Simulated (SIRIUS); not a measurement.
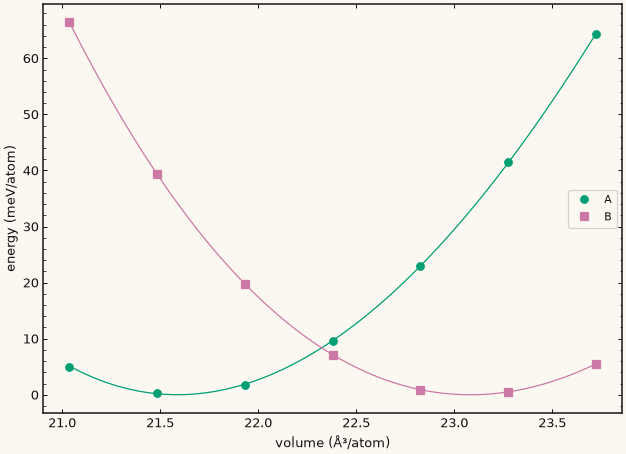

The figure compares two calculations of the energy against volume, each curve from its own zero. The first is for Hf, space group P6_3/mmc (No. 194).

The cell holds 2 atoms.

How it was computed, with SIRIUS 7.12.0: all-electron LAPW DFT, no spin polarisation; energies at scaled volumes of the given cell, shape and fractions fixed, counted from the fit's minimum, third-order Birch-Murnaghan fit. Level: AM05.

- k mesh: 10×10×5
- occupations: Fermi–Dirac
- smearing width: 0.05 eV
- potentials: all electron FP LAPW
- program settings: basis apw+lo standard, gk cutoff 3.47 1/bohr, pw cutoff 20 1/bohr

In the second, the level changes from AM05 to BLYP.

Which of A and B is the second calculation, and what did the change do?

Answer. B. The equilibrium volume rises from 21.59 to 23.08 Å³/atom (+6.9 %) and the bulk modulus falls from 112 to 103 GPa (−8.0 %).

For both, limits of the calculation: shape and atomic fractions are frozen while scaling, which makes layered, chain and framework solids too stiff.

V0 and the bulk modulus come from third-order Birch–Murnaghan fits.

Wall-clock times with 2 atoms in the input: BLYP equation of state, 8 min on one thread of Arm Neoverse V2; AM05 equation of state, 8.7 min on one thread of Arm Neoverse V1. This isn't a like-for-like benchmark. The hosts were shared with other jobs, which can slow a run.
